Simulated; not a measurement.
# WH (doublet): PBE, r2SCAN, PBE0, B3LYP, r2SCANh, wB97M-V, B2PLYP over vertical spin and charge gaps, def2-TZVPP, part 2 of 3

Gaussian basis; def2-TZVPP, all electrons in the functionals, frozen cores in the correlation of double hybrids and RPA. The steps go on from the part before.

## 11. PBE0, charge 0, quartet

The input, in.yaml:

```yaml
crystal:
  periodic: [false, false, false]
  atoms:
    - {symbol: W, position_ang: [0.000000, 0.000000, 0.000000]}
    - {symbol: H, position_ang: [0.000000, 0.000000, 1.684351]}
basis:
  gaussian: {orbitals: def2-TZVPP}
magnetization: {spin_polarized: true, initial_magnetization: 3}
hamiltonian: {xc: {name: PBE0}}
output: {orbitals: {seedname: orbitals}}
```

The run is started by

```sh
$ dft run in.yaml --threads 1 --pin off --events-out ev --progress --plain --max-ram 2393MiB
```

The program printed, cut to the lines that bear on the results:

```text
Functional definition: PBE0
  name "PBE0"
  cite "Adamo & Barone, J. Chem. Phys. 110, 6158 (1999) doi:10.1063/1.478522"
  cite "Perdew, Burke & Ernzerhof, Phys. Rev. Lett. 77, 3865 (1996) doi:10.1103/PhysRevLett.77.3865"
  parent pbe
[...]
459 factors; their error is unknown
[...]
mean field -1836.88724731 eV, -67.5043612516 hartree, gradient 3.9e-6 eV, S^2 4.510133; 13 other end points of the search recorded, 0 dependent functions left out
reference -1836.88727164 eV, -67.5043621459 hartree; 9, 6 occupied and 61, 64 virtual orbitals, 459 factors
Total energy: -1836.88727164 eV, -67.5043621459 hartree
```

Wall time 8.5 s (1 thread of Arm Neoverse V2, shared host).

From the report: ⟨S²⟩ of the determinant 4.510 (pure quartet: 3.75). The determinant is far from a pure spin state, so its energy mixes those of several spin states (harmless only where they are near-degenerate, as at dissociation).

From charge 0, doublet: -0.532 eV.

Orbitals, density, ELF and potential are computed afterwards from the orbital file.

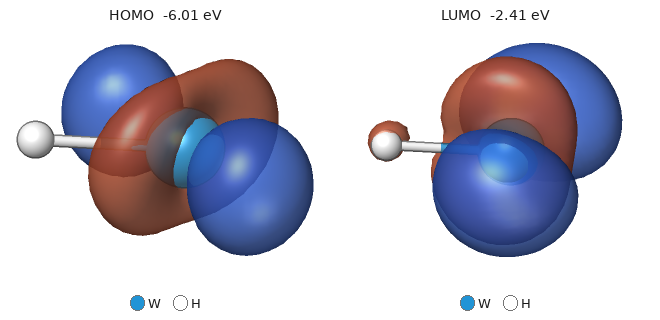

PBE0/def2-TZVPP orbitals (alpha spin) near the gap, drawn at the value that encloses 70 % of each; the two colours are the two signs.

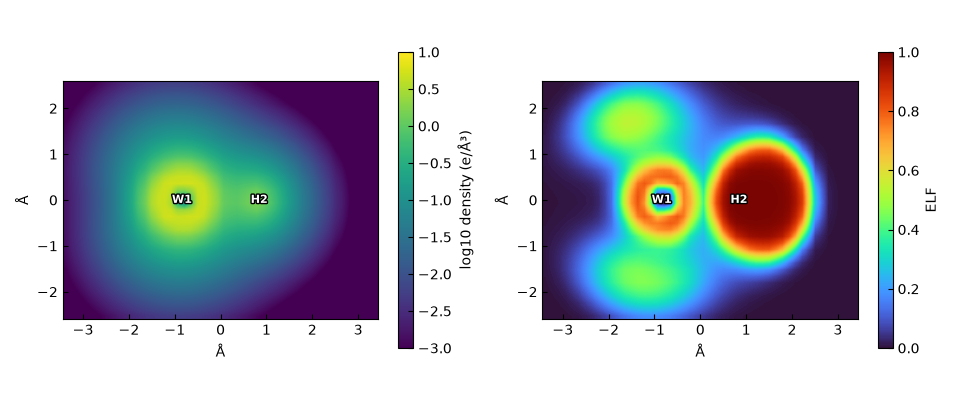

Density (left) and ELF (right) in a plane through or near 2 of the atoms.

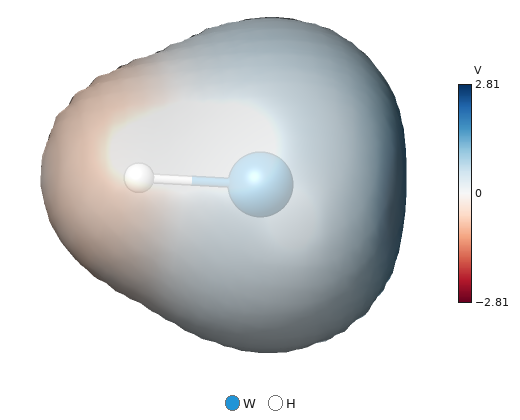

Electrostatic potential on the surface of density 0.002 e/bohr³; red is low, blue high. It runs from -0.58 to 2.81 V.

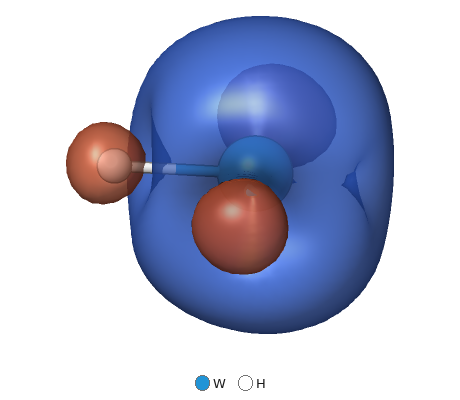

Spin density at ±0.03 e/Å³ (alpha excess blue, beta excess red).

## 12. PBE0, charge 1, singlet

in.yaml: that of step 11 with these lines changed.

```diff
@@ -7,3 +7,4 @@
   gaussian: {orbitals: def2-TZVPP}
-magnetization: {spin_polarized: true, initial_magnetization: 3}
+total_charge: 1
+magnetization: {spin_polarized: true, initial_magnetization: 0}
 hamiltonian: {xc: {name: PBE0}}
```

Launched as before.

The program printed, cut to the lines that bear on the results:

```text
Functional definition: PBE0
  name "PBE0"
  cite "Adamo & Barone, J. Chem. Phys. 110, 6158 (1999) doi:10.1063/1.478522"
  cite "Perdew, Burke & Ernzerhof, Phys. Rev. Lett. 77, 3865 (1996) doi:10.1103/PhysRevLett.77.3865"
  parent pbe
[...]
459 factors; their error is unknown
[...]
mean field -1828.39508299 eV, -67.1922799691 hartree, gradient 1.3e-6 eV, S^2 1.999163; 15 other end points of the search recorded, 0 dependent functions left out
reference -1828.39510834 eV, -67.1922809007 hartree; 7, 7 occupied and 63, 63 virtual orbitals, 459 factors
Total energy: -1828.39510834 eV, -67.1922809007 hartree
```

Wall time 25 s (1 thread of Arm Neoverse V2, shared host).

From the report: ⟨S²⟩ of the determinant 1.999 (pure singlet: 0.00). The determinant is far from a pure spin state, so its energy mixes those of several spin states (harmless only where they are near-degenerate, as at dissociation).

From charge 0, doublet: +7.960 eV.

## 13. PBE0, charge 1, triplet

in.yaml: that of step 12 with these lines changed.

```diff
@@ -8,3 +8,3 @@
 total_charge: 1
-magnetization: {spin_polarized: true, initial_magnetization: 0}
+magnetization: {spin_polarized: true, initial_magnetization: 2}
 hamiltonian: {xc: {name: PBE0}}
```

Launched as before.

The program printed, cut to the lines that bear on the results:

```text
Functional definition: PBE0
  name "PBE0"
  cite "Adamo & Barone, J. Chem. Phys. 110, 6158 (1999) doi:10.1063/1.478522"
  cite "Perdew, Burke & Ernzerhof, Phys. Rev. Lett. 77, 3865 (1996) doi:10.1103/PhysRevLett.77.3865"
  parent pbe
[...]
459 factors; their error is unknown
[...]
mean field -1828.64714061 eV, -67.2015429157 hartree, gradient 9.3e-6 eV, S^2 2.998573; 10 other end points of the search recorded, 0 dependent functions left out
reference -1828.64716663 eV, -67.2015438722 hartree; 8, 6 occupied and 62, 64 virtual orbitals, 459 factors
Total energy: -1828.64716663 eV, -67.2015438722 hartree
```

Wall time 12 s (1 thread of Arm Neoverse V2, shared host).

From the report: ⟨S²⟩ of the determinant 2.999 (pure triplet: 2.00). The determinant is far from a pure spin state, so its energy mixes those of several spin states (harmless only where they are near-degenerate, as at dissociation).

From charge 0, doublet: +7.708 eV.

## 14. B3LYP, charge 0, doublet

The input, in.yaml:

```yaml
crystal:
  periodic: [false, false, false]
  atoms:
    - {symbol: W, position_ang: [0.000000, 0.000000, 0.000000]}
    - {symbol: H, position_ang: [0.000000, 0.000000, 1.684351]}
basis:
  gaussian: {orbitals: def2-TZVPP}
magnetization: {spin_polarized: true, initial_magnetization: 1}
hamiltonian: {xc: {name: B3LYP}}
```

Launched as before.

The program printed, cut to the lines that bear on the results:

```text
Functional definition: B3LYP
  name "B3LYP"
  cite "Stephens, Devlin, Chabalowski & Frisch, J. Phys. Chem. 98, 11623 (1994) doi:10.1021/j100096a001"
  cite "Becke, Phys. Rev. A 38, 3098 (1988) doi:10.1103/PhysRevA.38.3098"
  cite "Lee, Yang & Parr, Phys. Rev. B 37, 785 (1988) doi:10.1103/PhysRevB.37.785"
  cite "Vosko, Wilk & Nusair, Can. J. Phys. 58, 1200 (1980) doi:10.1139/p80-159"
[...]
439 factors; their error is unknown
[...]
mean field -1837.47557902 eV, -67.5259820434 hartree, gradient 3.0e-6 eV, S^2 2.449181; 12 other end points of the search recorded, 0 dependent functions left out
reference -1837.47575465 eV, -67.5259884974 hartree; 8, 7 occupied and 62, 63 virtual orbitals, 439 factors
Total energy: -1837.47575465 eV, -67.5259884974 hartree
```

It took 21 s on 1 thread of Arm Neoverse V2, shared host.

From the report: ⟨S²⟩ of the determinant 2.449 (pure doublet: 0.75). The determinant is far from a pure spin state, so its energy mixes those of several spin states (harmless only where they are near-degenerate, as at dissociation).

## 15. B3LYP, charge 0, quartet

in.yaml: that of step 14 with these lines changed.

```diff
@@ -7,3 +7,3 @@
   gaussian: {orbitals: def2-TZVPP}
-magnetization: {spin_polarized: true, initial_magnetization: 1}
+magnetization: {spin_polarized: true, initial_magnetization: 3}
 hamiltonian: {xc: {name: B3LYP}}
```

The command is unchanged.

The program printed, cut to the lines that bear on the results:

```text
Functional definition: B3LYP
  name "B3LYP"
  cite "Stephens, Devlin, Chabalowski & Frisch, J. Phys. Chem. 98, 11623 (1994) doi:10.1021/j100096a001"
  cite "Becke, Phys. Rev. A 38, 3098 (1988) doi:10.1103/PhysRevA.38.3098"
  cite "Lee, Yang & Parr, Phys. Rev. B 37, 785 (1988) doi:10.1103/PhysRevB.37.785"
  cite "Vosko, Wilk & Nusair, Can. J. Phys. 58, 1200 (1980) doi:10.1139/p80-159"
[...]
439 factors; their error is unknown
[...]
mean field -1837.96581025 eV, -67.5439977088 hartree, gradient 2.0e-6 eV, S^2 4.336094; 10 other end points of the search recorded, 0 dependent functions left out
reference -1837.96598452 eV, -67.5440041129 hartree; 9, 6 occupied and 61, 64 virtual orbitals, 439 factors
Total energy: -1837.96598452 eV, -67.5440041129 hartree
```

Wall time 9.5 s (1 thread of Arm Neoverse V2, shared host).

From the report: ⟨S²⟩ of the determinant 4.336 (pure quartet: 3.75). The determinant is far from a pure spin state, so its energy mixes those of several spin states (harmless only where they are near-degenerate, as at dissociation).

From charge 0, doublet: -0.490 eV.

## 16. B3LYP, charge 1, singlet

in.yaml: that of step 15 with these lines changed.

```diff
@@ -7,3 +7,4 @@
   gaussian: {orbitals: def2-TZVPP}
-magnetization: {spin_polarized: true, initial_magnetization: 3}
+total_charge: 1
+magnetization: {spin_polarized: true, initial_magnetization: 0}
 hamiltonian: {xc: {name: B3LYP}}
```

Same command.

The program printed, cut to the lines that bear on the results:

```text
Functional definition: B3LYP
  name "B3LYP"
  cite "Stephens, Devlin, Chabalowski & Frisch, J. Phys. Chem. 98, 11623 (1994) doi:10.1021/j100096a001"
  cite "Becke, Phys. Rev. A 38, 3098 (1988) doi:10.1103/PhysRevA.38.3098"
  cite "Lee, Yang & Parr, Phys. Rev. B 37, 785 (1988) doi:10.1103/PhysRevB.37.785"
  cite "Vosko, Wilk & Nusair, Can. J. Phys. 58, 1200 (1980) doi:10.1139/p80-159"
[...]
439 factors; their error is unknown
[...]
mean field -1829.43103934 eV, -67.2303506629 hartree, gradient 6.1e-6 eV, S^2 2.000295; 12 other end points of the search recorded, 0 dependent functions left out
reference -1829.43121957 eV, -67.2303572863 hartree; 7, 7 occupied and 63, 63 virtual orbitals, 439 factors
Total energy: -1829.43121957 eV, -67.2303572863 hartree
```

It took 28 s on 1 thread of Arm Neoverse V2, shared host.

From the report: ⟨S²⟩ of the determinant 2.000 (pure singlet: 0.00). The determinant is far from a pure spin state, so its energy mixes those of several spin states (harmless only where they are near-degenerate, as at dissociation).

From charge 0, doublet: +8.045 eV.

## 17. B3LYP, charge 1, triplet

in.yaml: that of step 16 with these lines changed.

```diff
@@ -8,3 +8,3 @@
 total_charge: 1
-magnetization: {spin_polarized: true, initial_magnetization: 0}
+magnetization: {spin_polarized: true, initial_magnetization: 2}
 hamiltonian: {xc: {name: B3LYP}}
```

Launched as before.

The program printed, cut to the lines that bear on the results:

```text
Functional definition: B3LYP
  name "B3LYP"
  cite "Stephens, Devlin, Chabalowski & Frisch, J. Phys. Chem. 98, 11623 (1994) doi:10.1021/j100096a001"
  cite "Becke, Phys. Rev. A 38, 3098 (1988) doi:10.1103/PhysRevA.38.3098"
  cite "Lee, Yang & Parr, Phys. Rev. B 37, 785 (1988) doi:10.1103/PhysRevB.37.785"
  cite "Vosko, Wilk & Nusair, Can. J. Phys. 58, 1200 (1980) doi:10.1139/p80-159"
[...]
439 factors; their error is unknown
[...]
mean field -1829.66867873 eV, -67.2390837494 hartree, gradient 7.9e-6 eV, S^2 2.987588; 22 other end points of the search recorded, 0 dependent functions left out
reference -1829.66885900 eV, -67.2390903741 hartree; 8, 6 occupied and 62, 64 virtual orbitals, 439 factors
Total energy: -1829.66885900 eV, -67.2390903741 hartree
```

Wall time 36 s (1 thread of Arm Neoverse V2, shared host).

From the report: ⟨S²⟩ of the determinant 2.988 (pure triplet: 2.00). The determinant is far from a pure spin state, so its energy mixes those of several spin states (harmless only where they are near-degenerate, as at dissociation).

From charge 0, doublet: +7.807 eV.

## 18. r2SCANh, charge 0, doublet

The input, in.yaml:

```yaml
crystal:
  periodic: [false, false, false]
  atoms:
    - {symbol: W, position_ang: [0.000000, 0.000000, 0.000000]}
    - {symbol: H, position_ang: [0.000000, 0.000000, 1.684351]}
basis:
  gaussian: {orbitals: def2-TZVPP}
magnetization: {spin_polarized: true, initial_magnetization: 1}
hamiltonian: {xc: {name: r2SCANh}}
```

Same command.

The program printed, cut to the lines that bear on the results:

```text
Functional definition: r2SCANh
  name "r2SCANh"
  cite "Bursch, Neugebauer, Ehlert & Grimme, J. Chem. Phys. 156, 134105 (2022) doi:10.1063/5.0086040"
  cite "Furness, Kaplan, Ning, Perdew & Sun, J. Phys. Chem. Lett. 11, 8208 (2020) doi:10.1021/acs.jpclett.0c02405"
  cite "Furness, Kaplan, Ning, Perdew & Sun, J. Phys. Chem. Lett. 11, 9248 (2020) doi:10.1021/acs.jpclett.0c03077"
  parent r2scan
[...]
394 factors; their error is unknown
[...]
mean field -1837.17816872 eV, -67.5150524164 hartree, gradient 5.2e-6 eV, S^2 2.594467; 14 other end points of the search recorded, 0 dependent functions left out
reference -1837.17818410 eV, -67.5150529815 hartree; 8, 7 occupied and 62, 63 virtual orbitals, 394 factors
Total energy: -1837.17818410 eV, -67.5150529815 hartree
```

Wall time 42 s (1 thread of Arm Neoverse V2, shared host).

From the report: ⟨S²⟩ of the determinant 2.594 (pure doublet: 0.75). The determinant is far from a pure spin state, so its energy mixes those of several spin states (harmless only where they are near-degenerate, as at dissociation).

## 19. r2SCANh, charge 0, quartet

in.yaml: that of step 18 with these lines changed.

```diff
@@ -7,3 +7,3 @@
   gaussian: {orbitals: def2-TZVPP}
-magnetization: {spin_polarized: true, initial_magnetization: 1}
+magnetization: {spin_polarized: true, initial_magnetization: 3}
 hamiltonian: {xc: {name: r2SCANh}}
```

The command is unchanged.

The program printed, cut to the lines that bear on the results:

```text
Functional definition: r2SCANh
  name "r2SCANh"
  cite "Bursch, Neugebauer, Ehlert & Grimme, J. Chem. Phys. 156, 134105 (2022) doi:10.1063/5.0086040"
  cite "Furness, Kaplan, Ning, Perdew & Sun, J. Phys. Chem. Lett. 11, 8208 (2020) doi:10.1021/acs.jpclett.0c02405"
  cite "Furness, Kaplan, Ning, Perdew & Sun, J. Phys. Chem. Lett. 11, 9248 (2020) doi:10.1021/acs.jpclett.0c03077"
  parent r2scan
[...]
394 factors; their error is unknown
[...]
mean field -1837.72982456 eV, -67.5353253946 hartree, gradient 9.5e-6 eV, S^2 4.597295; 15 other end points of the search recorded, 0 dependent functions left out
reference -1837.72984072 eV, -67.5353259884 hartree; 9, 6 occupied and 61, 64 virtual orbitals, 394 factors
Total energy: -1837.72984072 eV, -67.5353259884 hartree
```

It took 22 s on 1 thread of Arm Neoverse V2, shared host.

From the report: ⟨S²⟩ of the determinant 4.597 (pure quartet: 3.75). The determinant is far from a pure spin state, so its energy mixes those of several spin states (harmless only where they are near-degenerate, as at dissociation).

From charge 0, doublet: -0.552 eV.

## 20. wB97M-V, charge 0, doublet

The input, in.yaml:

```yaml
crystal:
  periodic: [false, false, false]
  atoms:
    - {symbol: W, position_ang: [0.000000, 0.000000, 0.000000]}
    - {symbol: H, position_ang: [0.000000, 0.000000, 1.684351]}
basis:
  gaussian: {orbitals: def2-TZVPP}
magnetization: {spin_polarized: true, initial_magnetization: 1}
hamiltonian: {xc: {name: wB97M-V}}
output: {forces: true, orbitals: {seedname: orbitals}}
```

Same command.

The program printed:

```text
Functional definition: wB97M-V
  name "wB97M-V"
  cite "Mardirossian & Head-Gordon, J. Chem. Phys. 144, 214110 (2016) doi:10.1063/1.4952647"
  cite "Becke, J. Chem. Phys. 107, 8554 (1997) doi:10.1063/1.475007"
  cite "Vydrov & Van Voorhis, J. Chem. Phys. 133, 244103 (2010) doi:10.1063/1.3521275"
  # Of w^i u^j: cxij and so on, Table III.
  parameter omega = 0.3/bohr
  parameter cx = 0.15
  parameter cx01 = 1.007
  parameter cx10 = 0.259
  parameter css00 = 0.443
  parameter css04 = -1.437
  parameter css10 = -4.535
  parameter css20 = -3.390
  parameter css43 = 4.278
  parameter cos00 = 1.000
  parameter cos10 = 1.358
  parameter cos20 = 2.924
  parameter cos21 = -8.812
  parameter cos60 = -1.390
  parameter cos61 = 9.142
  parameter b = 6.0
  parameter c = 0.01
  gx(w, u) = 1 - cx + cx01*u + cx10*w
  gss(w, u) = css00 + css04*u^4 + css10*w + css20*w^2 + css43*w^4*u^3
  gos(w, u) = cos00 + cos10*w + (cos20 + cos21*u)*w^2 + (cos60 + cos61*u)*w^6
  exchange = spin_sum(e_x_unif_sr(omega)*gx(b97_w, b97_u_x)) + cx*exact_x_sr(omega) + exact_x_lr(omega)
  correlation = spin_sum(e_c_pw_mod_same_spin*gss(b97_w, b97_u_same))
      + integral(e_c_pw_mod_opposite_spin*gos(b97_w_opposite, b97_u_opposite)) + vv10(b, c)
399 factors; their error is unknown
96 factors; integrals over basis functions are off by at most 4.2e-5 eV
mean field evaluation 1: about -1831.8103 eV, gradient 1.3e1 eV
mean field evaluation 2: about -1832.3968 eV, gradient 7.8e0 eV
mean field evaluation 4: about -1832.6882 eV, gradient 7.1e-1 eV
mean field evaluation 8: about -1832.7307 eV, gradient 4.4e-1 eV
mean field evaluation 16: about -1833.3468 eV, gradient 1.7e0 eV
mean field evaluation 32: about -1833.8860 eV, gradient 7.2e-6 eV
mean field evaluation 64: about -1833.8247 eV, gradient 9.0e-1 eV
mean field evaluation 96: about -1833.6507 eV, gradient 9.1e-2 eV
mean field evaluation 128: about -1833.7262 eV, gradient 1.8e0 eV
mean field evaluation 160: about -1833.8794 eV, gradient 2.5e-1 eV
mean field -1833.88600813 eV, -67.3940677461 hartree, gradient 4.7e-6 eV, S^2 2.344026; 14 other end points of the search recorded, 0 dependent functions left out
the calculation of the forces begins
reference -1833.88604590 eV, -67.3940691343 hartree; 8, 7 occupied and 62, 63 virtual orbitals, 399 factors
Total energy: -1833.88604590 eV, -67.3940691343 hartree
Atom 0 at     0.000000     0.000000     0.000000 Å, force     0.000000     0.000000     0.035971 eV/Å
Atom 1 at     0.000000     0.000000     1.684351 Å, force    -0.000000    -0.000000    -0.035971 eV/Å
Dipole moment:    -0.000000    -0.000000    -0.353848 e Å
```

It took 1.8 min on 1 thread of Arm Neoverse V2, shared host; peak memory 0.26 GiB.

From the report: ⟨S²⟩ of the determinant 2.344 (pure doublet: 0.75). The determinant is far from a pure spin state, so its energy mixes those of several spin states (harmless only where they are near-degenerate, as at dissociation).

(Continued in part 3 of 3.)
